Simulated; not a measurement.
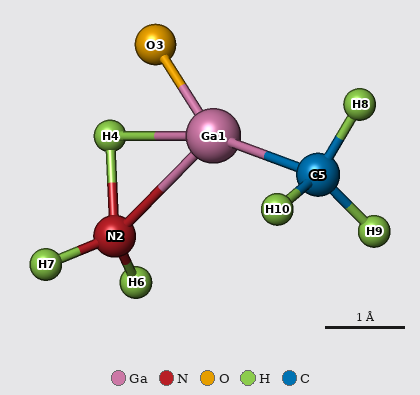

*The structure as given in the input (ball-and-stick view, seen at a tilt; atoms are numbered from 1 in the order of the input). Sticks mark near contacts.*

Bond lengths as drawn: C–Ga 2.03 Å, C–H 1.09 Å, Ga–H 1.87 Å, Ga–N 2.06 Å, Ga–O 1.69 Å and H–N 1.02 to 1.32 Å.

**Saddle-point search, with input and output: CH₆GaNO**

System: CH₆GaNO.
Method: RKS PBE0-D4/def2-SVP.

Some settings of this run were made unusual or wrong on purpose. Figures and captions count atoms from 1; the log counts them from 0 in places.

## The input
```yaml
crystal:
  periodic: [false, false, false]
  atoms:
    - {symbol: Ga, position_ang: [-0.259700, -0.444100, -0.299300]}
    - {symbol: N, position_ang: [-0.260300, 1.543500, -0.847700]}
    - {symbol: O, position_ang: [-1.163500, -0.619500, -1.720100]}
    - {symbol: H, position_ang: [-0.891000, 0.699000, -1.641000]}
    - {symbol: C, position_ang: [0.615900, -1.254800, 1.346300]}
    - {symbol: H, position_ang: [-0.871400, 2.256100, -0.459700]}
    - {symbol: H, position_ang: [0.508100, 2.023000, -1.307500]}
    - {symbol: H, position_ang: [0.424200, -2.329000, 1.365700]}
    - {symbol: H, position_ang: [0.207500, -0.796000, 2.245700]}
    - {symbol: H, position_ang: [1.690300, -1.078000, 1.317600]}
basis:
  gaussian: {orbitals: def2-SVP}
hamiltonian: {xc: pbe0, dispersion: d4}
saddle:
  max_steps: 30
```

Launched with:
```bash
dft run in.yaml --threads 4 --pin off --events-out ev --progress --plain --max-ram 9574MiB
```

## Log
```
Functional definition: PBE0
  name "PBE0"
  cite "Adamo & Barone, J. Chem. Phys. 110, 6158 (1999) doi:10.1063/1.478522"
  cite "Perdew, Burke & Ernzerhof, Phys. Rev. Lett. 77, 3865 (1996) doi:10.1103/PhysRevLett.77.3865"
  parent pbe
  parameter a = 0.25
  parameter kappa = 0.804
  parameter beta = 0.06672455060314922
  exchange = (1 - a)*pbe_x(kappa = kappa, mu = beta*pi^2/3) + a*exact_x
  correlation = pbe_c(beta = beta)
1125 factors; integrals over basis functions are off by at most 3.6e-4 eV
mean field evaluation 1: about -57013.7889 eV, gradient 8.1e1 eV
mean field evaluation 2: about -56961.3016 eV, gradient 1.6e2 eV
mean field evaluation 4: about -57026.9462 eV, gradient 7.7e0 eV
mean field evaluation 8: about -57027.0838 eV, gradient 3.6e-1 eV
mean field evaluation 16: about -57027.0841 eV, gradient 2.0e-5 eV
mean field -57027.08410584 eV, -2095.7066865437 hartree, gradient 2.0e-5 eV, S^2 0.000000; 0 other end points of the search recorded, 0 dependent functions left out
the calculation of the forces begins
reference -57027.08413629 eV, -2095.7066876628 hartree; 29, 29 occupied and 75, 75 virtual orbitals, 1125 factors
saddle search: the rotation starts from a random direction (saddle.seed = 0)
these checks for a lower state are left out or cut short: stability, starts, cluster_reference, orbital_swaps, neighbouring_geometries, increment
1125 factors; integrals over basis functions are off by at most 3.7e-4 eV
mean field -57027.08617535 eV, -2095.7067625969 hartree, gradient 9.2e-7 eV, S^2 0.000000; 0 other end points of the search recorded, 0 dependent functions left out
[... from here on the field's lines of each further geometry are left out, up to the last ...]
saddle step   1: F+E_penalty+E_count = -57027.22233521 eV  max|allowed force component| = 2.287e0 eV/Å  curvature = -13.3957 eV/Å²  mode residual = 2.84e-2 eV/Å²  Δτ_max = 0.0000 Å  (15 rotations, 19 force calls, 303 SCF iters)  cluster: 3 rotations left out, max|force component along them| = 3.610e-8 eV/Å
saddle step   2: F+E_penalty+E_count = -57027.32628545 eV  max|allowed force component| = 1.230e0 eV/Å  curvature = -8.9863 eV/Å²  mode residual = 1.89e0 eV/Å²  Δτ_max = 0.0638 Å  (1 rotations, 3 force calls, 61 SCF iters)  cluster: 3 rotations left out, max|force component along them| = 6.721e-8 eV/Å
saddle step   3: F+E_penalty+E_count = -57027.35381972 eV  max|allowed force component| = 4.275e-1 eV/Å  curvature = -8.0092 eV/Å²  mode residual = 3.60e-1 eV/Å²  Δτ_max = 0.0261 Å  (1 rotations, 3 force calls, 60 SCF iters)  cluster: 3 rotations left out, max|force component along them| = 3.101e-8 eV/Å
saddle step   4: F+E_penalty+E_count = -57027.36133829 eV  max|allowed force component| = 3.489e-1 eV/Å  curvature = -8.2212 eV/Å²  mode residual = 4.21e-1 eV/Å²  Δτ_max = 0.0544 Å  (1 rotations, 3 force calls, 61 SCF iters)  cluster: 3 rotations left out, max|force component along them| = 2.548e-8 eV/Å
saddle step   5: F+E_penalty+E_count = -57027.36788373 eV  max|allowed force component| = 1.699e-1 eV/Å  curvature = -8.2183 eV/Å²  mode residual = 3.30e-1 eV/Å²  Δτ_max = 0.0196 Å  (1 rotations, 3 force calls, 62 SCF iters)  cluster: 3 rotations left out, max|force component along them| = 4.723e-8 eV/Å
saddle step   6: F+E_penalty+E_count = -57027.36870912 eV  max|allowed force component| = 8.436e-2 eV/Å  curvature = -8.2155 eV/Å²  mode residual = 1.74e-1 eV/Å²  Δτ_max = 0.0037 Å  (1 rotations, 3 force calls, 56 SCF iters)  cluster: 3 rotations left out, max|force component along them| = 7.194e-8 eV/Å
saddle step   7: F+E_penalty+E_count = -57027.37046526 eV  max|allowed force component| = 7.339e-2 eV/Å  curvature = -8.1595 eV/Å²  mode residual = 2.64e-1 eV/Å²  Δτ_max = 0.0175 Å  (1 rotations, 3 force calls, 61 SCF iters)  cluster: 3 rotations left out, max|force component along them| = 4.743e-8 eV/Å
saddle step   8: F+E_penalty+E_count = -57027.37108617 eV  max|allowed force component| = 7.237e-2 eV/Å  curvature = -8.1833 eV/Å²  mode residual = 3.78e-1 eV/Å²  Δτ_max = 0.0215 Å  (1 rotations, 3 force calls, 62 SCF iters)  cluster: 3 rotations left out, max|force component along them| = 4.668e-8 eV/Å
saddle step   9: F+E_penalty+E_count = -57027.37172867 eV  max|allowed force component| = 5.606e-2 eV/Å  curvature = -8.1791 eV/Å²  mode residual = 2.18e-1 eV/Å²  Δτ_max = 0.0108 Å  (1 rotations, 3 force calls, 69 SCF iters)  cluster: 3 rotations left out, max|force component along them| = 4.391e-8 eV/Å
saddle step  10: F+E_penalty+E_count = -57027.37179373 eV  max|allowed force component| = 2.655e-2 eV/Å  curvature = -8.1933 eV/Å²  mode residual = 1.72e-1 eV/Å²  Δτ_max = 0.0028 Å  (1 rotations, 8 force calls, 131 SCF iters)  cluster: 3 rotations left out, max|force component along them| = 4.073e-8 eV/Å
saddle search: the force at step 11 is within saddle.f_tol, and the search now checks the order of the point unasked, as it does wherever a lone molecule whose rigid rotations it leaves out would converge (saddle.isolated_cluster): at most 100 rotations across the mode and 202 force calls, two more next to a line or behind a second negative curvature, two more where it reads a positive, two for each turn that reads one and six more at each negative that it reads, and up to 22 at one that stands (24 where saddle.amplitude is under 0.005 Å), over each length that the point is read over (saddle.order_check: false declines the check)
saddle search: the rotation starts from a random direction (saddle.seed = 0)
the calculation of the forces begins
reference -57027.22857178 eV, -2095.7119955690 hartree; 29, 29 occupied and 75, 75 virtual orbitals, 1125 factors
1125 factors; integrals over basis functions are off by at most 3.8e-4 eV
mean field -57027.23117688 eV, -2095.7120913045 hartree, gradient 2.0e-5 eV, S^2 0.000000; 1 other end points of the search recorded, 0 dependent functions left out
the calculation of the forces begins
reference -57027.23120705 eV, -2095.7120924135 hartree; 29, 29 occupied and 75, 75 virtual orbitals, 1125 factors
saddle step  11: F+E_penalty+E_count = -57027.37180291 eV  max|allowed force component| = 1.341e-3 eV/Å  curvature = -8.5721 eV/Å² (error put at 0.0095; -8.5814 at half of saddle.amplitude)  mode residual = 1.61e-1 eV/Å²  Δτ_max = 0.0020 Å  (1 rotations, 32 force calls, 486 SCF iters)  order check (unasked): unresolved, curvature across the mode = +0.0238 eV/Å² (24 force calls)  cluster: 3 rotations left out, max|force component along them| = 7.559e-8 eV/Å
```

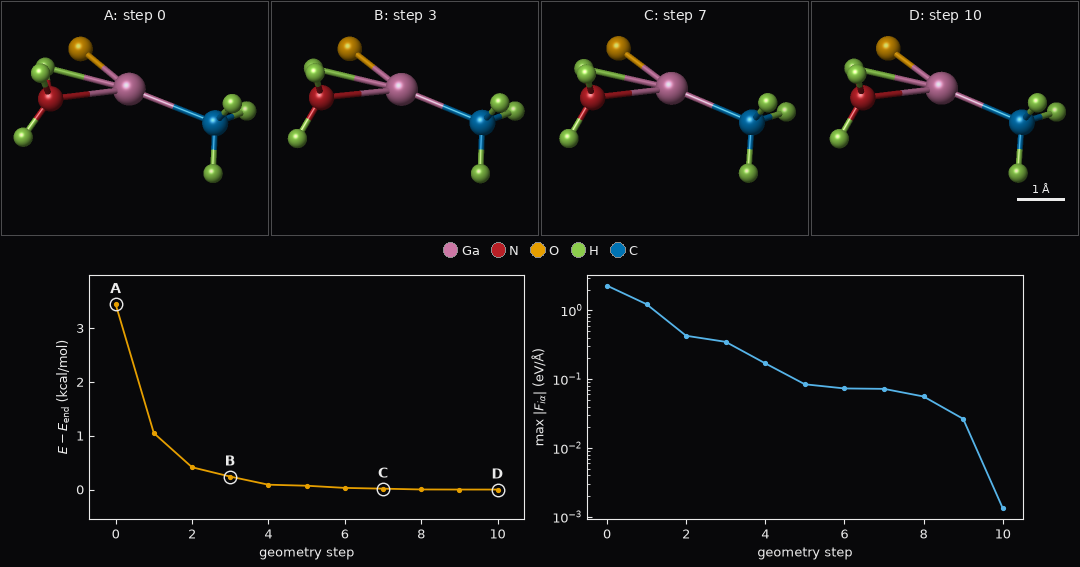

*Frames of the saddle-point search (ball-and-stick view, seen at an oblique angle) above the curves, on which the letters mark them (the first geometry is step 0 here and step 1 in the log).*

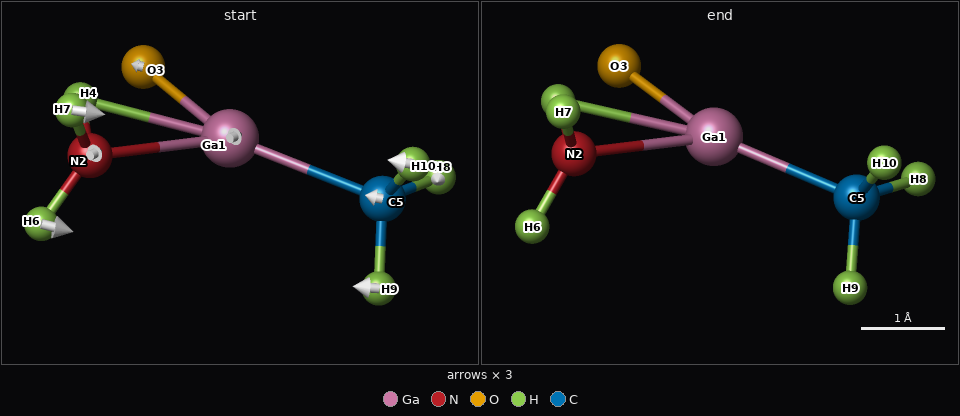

*Before (left) and after (right) the saddle-point search, at one scale (ball-and-stick view, seen at an oblique angle). The white arrows give the displacements, magnified 3 times.*

After 10 geometry steps the energy has fallen by 3.45 kcal/mol. Largest force component: 2.3 eV/Å at the start, 0.0013 eV/Å at the end. The largest moves after the best rigid fit, 0.14 Å, are those of H6 and H7. Largest moves by element: H 0.14 Å, N 0.08 Å, Ga 0.08 Å, C 0.07 Å, O 0.05 Å. Among the contacts that change: N2–H4 1.319 → 1.210 Å, Ga1–C5 2.033 → 1.939 Å, Ga1–H4 1.872 → 1.940 Å, Ga1–O3 1.693 → 1.721 Å. Among the angles that change: O3–Ga1–C5 150.2° → 156.8°, H4–Ga1–C5 165.7° → 159.2°, Ga1–N2–H4 62.8° → 67.0°. (Atoms are counted from 1 in the order of the input.)

```
saddle search: converged; its order check could not tell the order of the point: after 19 rotations it read +0.024 eV/Å² across the mode with a residual of 7.39e-2 eV/Å², and holds the second-lowest curvature to +0.024 eV/Å² at the most. That shows no second curvature under the negative of saddle.curvature_tol, and does not show that there is none
Total energy: -57027.37183309 eV, -2095.7172603250 hartree
Atom 0 at    -0.272840    -0.520972    -0.298505 Å, force     0.000603    -0.001199     0.001341 eV/Å
Atom 1 at    -0.274563     1.463887    -0.849941 Å, force     0.000696     0.000880     0.000726 eV/Å
Atom 2 at    -1.182431    -0.588407    -1.757415 Å, force    -0.000038     0.000244     0.000147 eV/Å
Atom 3 at    -0.873965     0.757083    -1.628509 Å, force    -0.000604    -0.000508    -0.000688 eV/Å
Atom 4 at     0.593022    -1.205379     1.295954 Å, force    -0.000680     0.000492    -0.001260 eV/Å
Atom 5 at    -0.837565     2.162076    -0.365470 Å, force    -0.000071     0.000204    -0.000096 eV/Å
Atom 6 at     0.554486     1.925695    -1.222174 Å, force     0.000078    -0.000041    -0.000288 eV/Å
Atom 7 at     0.445981    -2.290290     1.386627 Å, force     0.000324    -0.000021     0.000061 eV/Å
Atom 8 at     0.176779    -0.711259     2.186004 Å, force    -0.000377    -0.000199     0.000077 eV/Å
Atom 9 at     1.671196    -0.992233     1.253428 Å, force     0.000068     0.000149    -0.000022 eV/Å
Dipole moment:     0.519857     0.471606     0.713710 e Å
```

## Trajectory as extended XYZ (Å, eV, eV/Å), 11 frames, from step=1 to step=11
```
10
Properties=species:S:1:pos:R:3:forces:R:3 step=1 energy=-57027.22233
Ga   -0.2597   -0.4441   -0.2993    1.3469  -0.3591   2.2873
N    -0.2603    1.5435   -0.8477   -0.4856  -0.8845  -0.5468
O    -1.1635   -0.6195   -1.7201   -0.3789   0.9474  -0.8779
H    -0.8910    0.6990   -1.6410   -0.1281  -0.2126  -0.1480
C     0.6159   -1.2548    1.3463   -0.6219   0.5392  -1.1571
H    -0.8714    2.2561   -0.4597   -0.0845   0.0059   0.2290
H     0.5081    2.0230   -1.3075    0.2374  -0.0485   0.0309
H     0.4242   -2.3290    1.3657   -0.0646  -0.2382  -0.0308
H     0.2075   -0.7960    2.2457   -0.1607   0.1726   0.2645
H     1.6903   -1.0780    1.3176    0.3400   0.0777  -0.0510
10
Properties=species:S:1:pos:R:3:forces:R:3 step=2 energy=-57027.32629
Ga   -0.2445   -0.4464   -0.2740    0.7016  -0.3260   1.2297
N    -0.2826    1.5141   -0.8760    0.0255   0.0937   0.0165
O    -1.1507   -0.5571   -1.7165   -0.3606  -0.0967  -0.5595
H    -0.8752    0.7393   -1.6261   -0.1788  -0.1773  -0.2424
C     0.6160   -1.2471    1.3444   -0.3581   0.3620  -0.6804
H    -0.8945    2.2129   -0.4542    0.1773   0.0348   0.0535
H     0.5122    1.9751   -1.3190   -0.0195   0.0679   0.1739
H     0.4180   -2.3281    1.3554    0.0049   0.0194   0.0019
H     0.2002   -0.7887    2.2529    0.0179   0.0082  -0.0052
H     1.7011   -1.0738    1.3130   -0.0101   0.0140   0.0119
10
Properties=species:S:1:pos:R:3:forces:R:3 step=3 energy=-57027.35382
Ga   -0.2456   -0.4652   -0.2705    0.2245  -0.2271   0.4275
N    -0.2863    1.4961   -0.8771    0.0864   0.2574   0.0695
O    -1.1587   -0.5754   -1.7243   -0.0726  -0.1014  -0.0905
H    -0.8729    0.7519   -1.6260   -0.1240  -0.1049  -0.1716
C     0.6095   -1.2324    1.3299   -0.1424   0.1814  -0.2808
H    -0.8740    2.2052   -0.4399    0.0181  -0.0202   0.0785
H     0.5141    1.9705   -1.2936    0.0567  -0.0266   0.0549
H     0.4166   -2.3160    1.3496    0.0231   0.0638   0.0169
H     0.1999   -0.7752    2.2449    0.0135  -0.0203  -0.0830
H     1.6975   -1.0594    1.3071   -0.0832  -0.0020  -0.0215
10
Properties=species:S:1:pos:R:3:forces:R:3 step=4 energy=-57027.36134
Ga   -0.2496   -0.4851   -0.2716   -0.2174  -0.0179  -0.3489
N    -0.2807    1.4884   -0.8661   -0.0895  -0.1168  -0.1086
O    -1.1675   -0.6052   -1.7306    0.1442   0.1054   0.2077
H    -0.8751    0.7679   -1.6332    0.0808  -0.0233   0.1318
C     0.6006   -1.2065    1.3083    0.0353  -0.0957   0.0840
H    -0.8697    2.1778   -0.3932    0.2137  -0.0031  -0.1041
H     0.5468    1.9382   -1.2644   -0.1826   0.0627   0.1377
H     0.4217   -2.2904    1.3500    0.0005  -0.0063   0.0043
H     0.1872   -0.7502    2.2195    0.0267   0.0432  -0.0145
H     1.6864   -1.0347    1.2813   -0.0116   0.0517   0.0106
10
Properties=species:S:1:pos:R:3:forces:R:3 step=5 energy=-57027.36788
Ga   -0.2521   -0.4902   -0.2742   -0.1081  -0.0179  -0.1699
N    -0.2836    1.4821   -0.8688    0.0136   0.0238   0.0117
O    -1.1675   -0.6029   -1.7309    0.0689   0.0629   0.0931
H    -0.8753    0.7563   -1.6313    0.0011  -0.0310   0.0152
C     0.5999   -1.2109    1.3085    0.0140  -0.0253   0.0295
H    -0.8526    2.1854   -0.3990   -0.0233  -0.0163   0.0148
H     0.5361    1.9504   -1.2534    0.0196  -0.0232  -0.0101
H     0.4211   -2.2945    1.3505    0.0183  -0.0030   0.0299
H     0.1903   -0.7462    2.2165   -0.0124   0.0170  -0.0012
H     1.6838   -1.0294    1.2820    0.0082   0.0130  -0.0131
10
Properties=species:S:1:pos:R:3:forces:R:3 step=6 energy=-57027.36871
Ga   -0.2535   -0.4910   -0.2762   -0.0570  -0.0300  -0.0844
N    -0.2828    1.4820   -0.8677    0.0099   0.0052   0.0159
O    -1.1675   -0.6001   -1.7319    0.0314   0.0448   0.0395
H    -0.8749    0.7560   -1.6301   -0.0046  -0.0270  -0.0015
C     0.5997   -1.2115    1.3083    0.0010  -0.0073   0.0036
H    -0.8535    2.1838   -0.3978   -0.0113  -0.0017   0.0148
H     0.5373    1.9484   -1.2532    0.0173  -0.0070  -0.0032
H     0.4230   -2.2951    1.3536    0.0149  -0.0054   0.0253
H     0.1891   -0.7445    2.2149   -0.0069   0.0154  -0.0016
H     1.6833   -1.0278    1.2801    0.0053   0.0131  -0.0084
10
Properties=species:S:1:pos:R:3:forces:R:3 step=7 energy=-57027.37046
Ga   -0.2610   -0.5018   -0.2852    0.0288  -0.0307   0.0578
N    -0.2799    1.4766   -0.8610    0.0143  -0.0053   0.0088
O    -1.1716   -0.5952   -1.7391   -0.0401   0.0057  -0.0734
H    -0.8726    0.7562   -1.6282   -0.0160   0.0038  -0.0086
C     0.5969   -1.2097    1.3034    0.0001  -0.0011   0.0008
H    -0.8498    2.1757   -0.3858    0.0114   0.0021  -0.0026
H     0.5439    1.9395   -1.2436   -0.0045   0.0067   0.0129
H     0.4311   -2.2943    1.3662    0.0098   0.0068   0.0134
H     0.1844   -0.7318    2.2038   -0.0002   0.0055  -0.0059
H     1.6788   -1.0150    1.2695   -0.0037   0.0066  -0.0032
10
Properties=species:S:1:pos:R:3:forces:R:3 step=8 energy=-57027.37109
Ga   -0.2695   -0.5165   -0.2959    0.0527  -0.0182   0.0698
N    -0.2738    1.4676   -0.8537   -0.0650  -0.0188   0.0332
O    -1.1765   -0.5905   -1.7529   -0.0724  -0.0074  -0.0554
H    -0.8793    0.7589   -1.6231    0.0699   0.0055  -0.0469
C     0.5941   -1.2065    1.2979   -0.0070  -0.0039  -0.0095
H    -0.8417    2.1646   -0.3741    0.0138   0.0222   0.0234
H     0.5536    1.9302   -1.2275    0.0014   0.0051  -0.0200
H     0.4427   -2.2912    1.3830   -0.0030  -0.0051  -0.0036
H     0.1772   -0.7169    2.1900    0.0109   0.0087   0.0003
H     1.6734   -0.9995    1.2563   -0.0013   0.0118   0.0087
10
Properties=species:S:1:pos:R:3:forces:R:3 step=9 energy=-57027.37173
Ga   -0.2738   -0.5229   -0.2997    0.0316  -0.0029   0.0552
N    -0.2746    1.4639   -0.8490    0.0035  -0.0195  -0.0099
O    -1.1819   -0.5887   -1.7569   -0.0324  -0.0176  -0.0561
H    -0.8718    0.7581   -1.6276   -0.0053   0.0249   0.0074
C     0.5926   -1.2051    1.2951    0.0010  -0.0075   0.0038
H    -0.8381    2.1615   -0.3645   -0.0028   0.0065  -0.0010
H     0.5543    1.9252   -1.2218    0.0039   0.0073   0.0020
H     0.4463   -2.2901    1.3888   -0.0017   0.0047  -0.0044
H     0.1763   -0.7095    2.1844    0.0043   0.0011  -0.0005
H     1.6708   -0.9922    1.2512   -0.0021   0.0030   0.0034
10
Properties=species:S:1:pos:R:3:forces:R:3 step=10 energy=-57027.37179
Ga   -0.2725   -0.5213   -0.2982    0.0112  -0.0003   0.0189
N    -0.2750    1.4645   -0.8502    0.0009  -0.0068  -0.0013
O    -1.1812   -0.5894   -1.7562   -0.0175  -0.0114  -0.0266
H    -0.8729    0.7580   -1.6277    0.0018   0.0157   0.0030
C     0.5930   -1.2055    1.2959    0.0025  -0.0025   0.0046
H    -0.8385    2.1626   -0.3664   -0.0031   0.0024   0.0007
H     0.5536    1.9266   -1.2230    0.0027   0.0014  -0.0016
H     0.4449   -2.2902    1.3865   -0.0003  -0.0024  -0.0002
H     0.1773   -0.7114    2.1861    0.0002   0.0019   0.0015
H     1.6714   -0.9939    1.2532    0.0016   0.0021   0.0008
10
Properties=species:S:1:pos:R:3:forces:R:3 step=11 energy=-57027.37180
Ga   -0.2728   -0.5210   -0.2985    0.0006  -0.0012   0.0013
N    -0.2746    1.4639   -0.8499    0.0007   0.0009   0.0007
O    -1.1824   -0.5884   -1.7574    0.0000   0.0002   0.0001
H    -0.8740    0.7571   -1.6285   -0.0006  -0.0005  -0.0007
C     0.5930   -1.2054    1.2960   -0.0007   0.0005  -0.0013
H    -0.8376    2.1621   -0.3655   -0.0001   0.0002  -0.0001
H     0.5545    1.9257   -1.2222    0.0001   0.0000  -0.0003
H     0.4460   -2.2903    1.3866    0.0003   0.0000   0.0001
H     0.1768   -0.7113    2.1860   -0.0004  -0.0002   0.0001
H     1.6712   -0.9922    1.2534    0.0001   0.0001   0.0000
```

## Outcome

- outcome: converged
- total energy: −57027.3718 eV
- mean-field energy: −57027.2312 eV
- dispersion energy: −0.1406 eV
- largest force (length of the vector) at the end: 0.002 eV/Å
- dipole moment: 4.81 D
- hardware: 4 threads of Arm Neoverse V1, 23 GiB of memory available, shared host
- wall time: 94 s (CPU time 5.7 min)
- peak memory: 0.46 GiB

## Diagnosis

This input holds a deliberate fault: no mode guess. The run converged all the same; its numbers are those of the faulty input and shouldn't be used. The program could not tell the order of the saddle point.
